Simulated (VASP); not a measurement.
# MoTe₂: infrared lines

MoTe₂ (space group P6₃/mmc, No. 194); a = 3.474 Å and c = 13.769 Å. The modes were computed with LDA in VASP (8 × 8 × 2 k-points), at the computed lattice constants. Each line is drawn with a width of 12 cm⁻¹, chosen for the plot; the lines are those of transverse modes, and the longitudinal ones of polar modes lie higher.

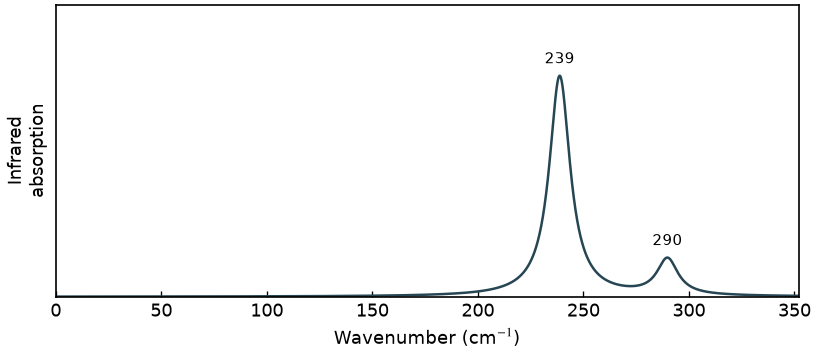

Of the 18 modes at the zone centre three are acoustic. The other 15 lie at ten frequencies. The strongest infrared line is the one at 238.7 cm⁻¹.

| frequency (cm⁻¹) | modes | infrared (strongest = 100) |
| --- | --- | --- |
| 29.0 | 2 | 0 |
| 38.4 | 1 | 0 |
| 118.7 | 2 | 0 |
| 121.2 | 2 | 0 |
| 174.5 | 1 | 0 |
| 178.0 | 1 | 0 |
| 238.7 | 2 | 100 |
| 238.8 | 2 | 0 |
| 289.8 | 1 | 16 |
| 296.5 | 1 | 0 |

The run (VASP, DFPT phonons and dielectric response, LDA, Te2Mo, 6 atoms, k-mesh 8×8×2, cutoff 450 eV) took 5.9 min on 4 MPI ranks of AMD EPYC 9R45 (Zen 5), shared host.
